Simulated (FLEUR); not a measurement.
**Energy of V along an even scaling of the cell**

System: V (P6₃/mmc, 2 atoms in the cell).
Method: Kohn-Sham DFT of a periodic cell, SCAN, all-electron, spin-polarised (FLEUR MaX-R8.1 (later development tree)).

The 5 runs differ only in the geometry, by an even scaling of the cell at fixed fractional positions. The structure derives from a Materials Project entry.

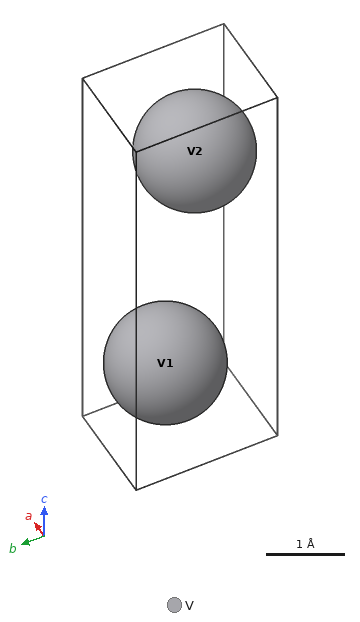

Figure 1. The structure of run 3 (spheres-only view of the cell of the calculation, seen at an oblique angle; atoms are numbered from 1 in the order of the input).

**Input of run 3**
```
<?xml version="1.0" encoding="UTF-8" standalone="no"?>
<fleurInput fleurInputVersion="0.39">
   <comment>
      V                                                                                                   
   </comment>
   <calculationSetup>
      <cutoffs Kmax="4.43" Gmax="13.7" GmaxXC="13.7" numbands="0"/>
      <scfLoop itmax="80" minDistance="0.0001" maxIterBroyd="30" imix="Anderson" alpha="0.05" precondParam="0.0" spinf="2.0" sdNocoIR="T"/>
      <coreElectrons ctail="F" frcor="F" kcrel="0" coretail_lmax="0"/>
      <xcFunctional name="LibXC" relativisticCorrections="F">
         <LibXCName exchange="mgga_x_scan" correlation="mgga_c_scan"/>
         <AuxGGA exchange="117" correlation="130"/>
      </xcFunctional>
      <magnetism jspins="2"/>
      <soc l_soc="F" theta="0.0" phi="0.0" spav="F"/>
      <expertModes spex="0" secvar="F"/>
      <geometryOptimization l_f="F" forcealpha="1.0" forcemix="BFGS" epsdisp="0.00001" epsforce="0.00001"/>
      <ldaU l_linMix="F" mixParam="0.05" spinf="1.0"/>
   </calculationSetup>
   <cell>
      <bzIntegration valenceElectrons="26.0" mode="hist" fermiSmearingEnergy="0.00183747">
         <kPointListSelection listName="default-1"/>
         <!-- k-points included here -->
         <xi:include xmlns:xi="http://www.w3.org/2001/XInclude" href="kpts.xml"> </xi:include>
      </bzIntegration>
      <!-- symmetry operations included here -->
      <xi:include xmlns:xi="http://www.w3.org/2001/XInclude" href="sym.xml"> </xi:include>
      <bulkLattice scale="1.0000000000">
         <bravaisMatrix>
            <row-1>    4.9214026020139050     0.0000000000000000     0.0000000000000000</row-1>
            <row-2>   -2.4607013009124663     4.2620596754735596     0.0000000000000000</row-2>
            <row-3>    0.0000000000000000     0.0000000000000000     8.9258114344636645</row-3>
         </bravaisMatrix>
      </bulkLattice>
   </cell>
   <atomSpecies>
      <species name="Vanadium (2.000" element="V" atomicNumber="23">
         <mtSphere radius="2.21" gridPoints="753" logIncrement="0.016"/>
         <atomicCutoffs lmax="9" lnonsphr="9"/>
         <electronConfig flipSpins="F">
            <coreConfig>(1s1/2) (2s1/2) (2p1/2) (2p3/2)</coreConfig>
            <valenceConfig>(3s1/2) (3p1/2) (3p3/2) (4s1/2) (3d3/2) (3d5/2)</valenceConfig>
            <stateOccupation state="(3d3/2)" spinUp="0.7" spinDown="0.5"/>
            <stateOccupation state="(3d5/2)" spinUp="1.8" spinDown="0.0"/>
         </electronConfig>
         <energyParameters s="4" p="4" d="3" f="4"/>
         <lo type="SCLO" l="0" n="3" eDeriv="0"/>
         <lo type="SCLO" l="1" n="3" eDeriv="0"/>
         <lo type="SCLO" l="1" n="3" eDeriv="1"/>
         <lo type="SCLO" l="2" n="3" eDeriv="2"/>
         <lo type="SCLO" l="3" n="4" eDeriv="2"/>
      </species>
   </atomSpecies>
   <atomGroups>
      <atomGroup species="Vanadium (2.000">
         <relPos label="                   1">1.000/3.000 -1.000/3.000 1.000/4.000</relPos>
         <relPos label="                   2">-1.000/3.000 1.000/3.000 -1.000/4.000</relPos>
         <force calculate="T" relaxXYZ="TTT"/>
      </atomGroup>
   </atomGroups>
   <output dos="F" band="F" slice="F">
      <checks vchk="F" cdinf="F"/>
      <bandDOS minEnergy="-.5*Htr" maxEnergy="0.5*Htr" sigma="0.015" storeEVData="T"/>
      <vacuumDOS vacdos="F" integ="F" star="F" nstars="0" locx1="0.0" locy1="0.0" locx2="0.0" locy2="0.0" nstm="0" tworkf="0.0"/>
      <unfoldingBand unfoldBand="F" supercellX="1" supercellY="1" supercellZ="1"/>
      <plotting iplot="0" polar="F">
         <plot TwoD="T" vec1="  1.0  0.0  0.0" vec2="  0.0  1.0  0.0" vec3="  0.0  0.0  1.0" zero="  0.0  0.0  0.0" file="plot"/>
      </plotting>
      <chargeDensitySlicing numkpt="0" minEigenval="0.0" maxEigenval="0.0" nnne="0" pallst="F"/>
      <specialOutput eonly="F"/>
      <moessbauerParams electricFieldGradient="T" isomerShift="T" coreHyperfine="T" valenceHyperfine="T"/>
      <magneticCircularDichroism mcd="F" energyLo="-10.0" energyUp="0.0"/>
   </output>
  <!-- We include the file relax.xml here to enable relaxations (see documentation) -->
  <xi:include xmlns:xi="http://www.w3.org/2001/XInclude" href="relax.xml"> <xi:fallback/> </xi:include>
</fleurInput>
```

Command:
```bash
inpgen -f crystal.txt -profile fastHighL; fleur_MPI
```

Lattice vectors (Å) and fractional positions of run 3:
```
   2.604294    0.000000    0.000000
  -1.302147    2.255385    0.000000
   0.000000    0.000000    4.723336
V   0.333333  0.666667  0.250000
V   0.666667  0.333333  0.750000
```

Run 4 has the same physical settings and fractional positions; its lattice vectors (Å) are:
```
   2.638565    0.000000    0.000000
  -1.319283    2.285064    0.000000
   0.000000    0.000000    4.785492
```

**Results, with one run withheld**

| run | volume per atom (Å³) | free energy per atom, from the lowest run given (meV) |
| --- | --- | --- |
| 1 | 13.039 | 8.91 |
| 2 | 13.317 | 0.00 |
| 3 | 13.872 | 2.98 |
| 4 | 14.427 | ? |
| 5 | 14.704 | 49.66 |

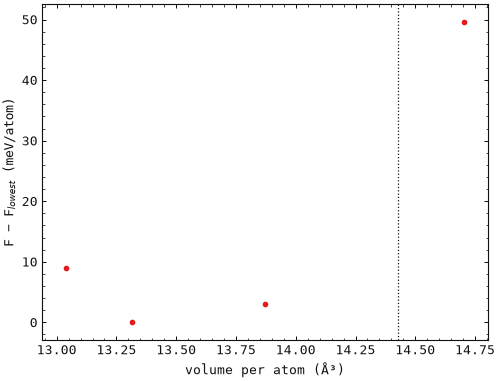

Figure 2. Free energy per atom of the runs given; the dotted line marks run 4.

Estimate the energy of run 4 from the others.

A quadratic polynomial in V^(−2/3) (the Birch–Murnaghan form), fitted to the 4 runs given, misses them by at most 0.01 meV per atom. With x = V^(−2/3) − 0.17458 Å⁻², it reads F = −0.52726 − 1777.2 x + 5.677e+05 x² (meV per atom). At run 4 it gives 29.22 meV per atom, and the run itself gives 29.16. The fit has its minimum at 13.527 Å³ per atom, where V d²F/dV² gives 185 GPa. Cell shape and fractional positions are held, so this is the stiffness under even scaling; the relaxed bulk modulus wasn't computed.

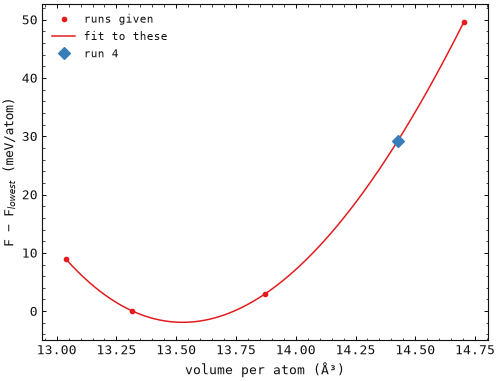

Figure 3. The fit and the withheld run.

**End of the output (run 4)**
```
[...]
The functional 'Perdew, Burke & Ernzerhof' is a correlation functional, it belongs to the 'GGA' family and is defined in the reference(s):
[1] J. P. Perdew, K. Burke, and M. Ernzerhof.,  Phys. Rev. Lett. 77, 3865 (1996)
[2] J. P. Perdew, K. Burke, and M. Ernzerhof.,  Phys. Rev. Lett. 78, 1396 (1997)
 Using same functional for VXC and EXC

 Iteration:    77   Distance:       0.00034247 me/bohr^3
The functional 'Hammer, Hansen, and Norskov' is an exchange functional, it belongs to the 'GGA' family and is defined in the reference(s):
[1] B. Hammer, L. B. Hansen, and J. K. Nørskov.,  Phys. Rev. B 59, 7413 (1999)
The functional 'Perdew, Burke & Ernzerhof' is a correlation functional, it belongs to the 'GGA' family and is defined in the reference(s):
[1] J. P. Perdew, K. Burke, and M. Ernzerhof.,  Phys. Rev. Lett. 77, 3865 (1996)
[2] J. P. Perdew, K. Burke, and M. Ernzerhof.,  Phys. Rev. Lett. 78, 1396 (1997)
 Using same functional for VXC and EXC

 Iteration:    78   Distance:       0.00032520 me/bohr^3
The functional 'Hammer, Hansen, and Norskov' is an exchange functional, it belongs to the 'GGA' family and is defined in the reference(s):
[1] B. Hammer, L. B. Hansen, and J. K. Nørskov.,  Phys. Rev. B 59, 7413 (1999)
The functional 'Perdew, Burke & Ernzerhof' is a correlation functional, it belongs to the 'GGA' family and is defined in the reference(s):
[1] J. P. Perdew, K. Burke, and M. Ernzerhof.,  Phys. Rev. Lett. 77, 3865 (1996)
[2] J. P. Perdew, K. Burke, and M. Ernzerhof.,  Phys. Rev. Lett. 78, 1396 (1997)
 Using same functional for VXC and EXC

 Iteration:    79   Distance:       0.00013432 me/bohr^3
The functional 'Hammer, Hansen, and Norskov' is an exchange functional, it belongs to the 'GGA' family and is defined in the reference(s):
[1] B. Hammer, L. B. Hansen, and J. K. Nørskov.,  Phys. Rev. B 59, 7413 (1999)
The functional 'Perdew, Burke & Ernzerhof' is a correlation functional, it belongs to the 'GGA' family and is defined in the reference(s):
[1] J. P. Perdew, K. Burke, and M. Ernzerhof.,  Phys. Rev. Lett. 77, 3865 (1996)
[2] J. P. Perdew, K. Burke, and M. Ernzerhof.,  Phys. Rev. Lett. 78, 1396 (1997)
 Using same functional for VXC and EXC

 Iteration:    80   Distance:       0.00009454 me/bohr^3

 ********************************************************************
 Run finished successfully
 Stop message:
   all done
 ********************************************************************
```

Run times: 3 of the runs behind this (SCAN equation of state; inputs of 2 atoms) took 1.7 to 2.2 min of wall time each, on one thread of AMD EPYC 9R45 (Zen 5). The hosts were shared with other jobs, which can slow a run.
